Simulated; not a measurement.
# Magnetic order in a calculation of MnCoGe

MnCoGe in the hexagonal space group P6₃/mmc. Collinear spins, LDA. Arrows show the moments; their direction in space is only a way to draw them. Other atoms are drawn small. Thin lines mark a cell that repeats in the calculation.

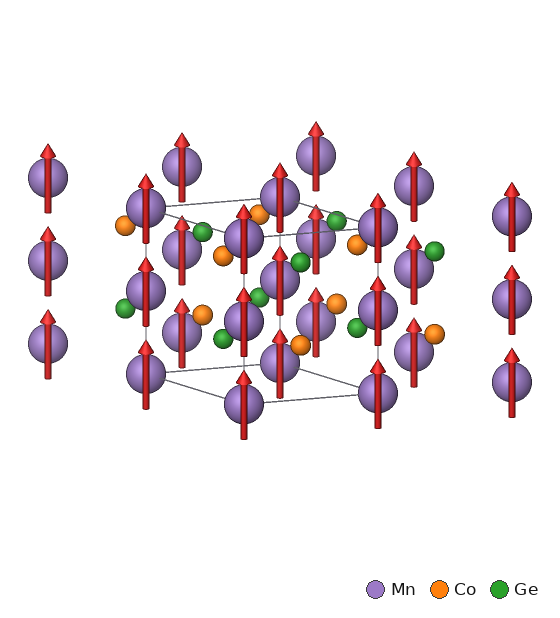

The Mn atoms carry 2.52 μB each, as the program attributes them to the atoms. Weaker moments, up to 0.38 μB on Co, have no arrow. All Mn moments point the same way: the order is ferromagnetic. One run doesn't tell whether another order has a lower energy.

Measured cost: 15 s on 4 threads of Arm Neoverse V2, shared host (SCF, LDA, spin-polarised, MnCoGe, 6 atoms, k-mesh 10×10×8, cutoff 420 eV).
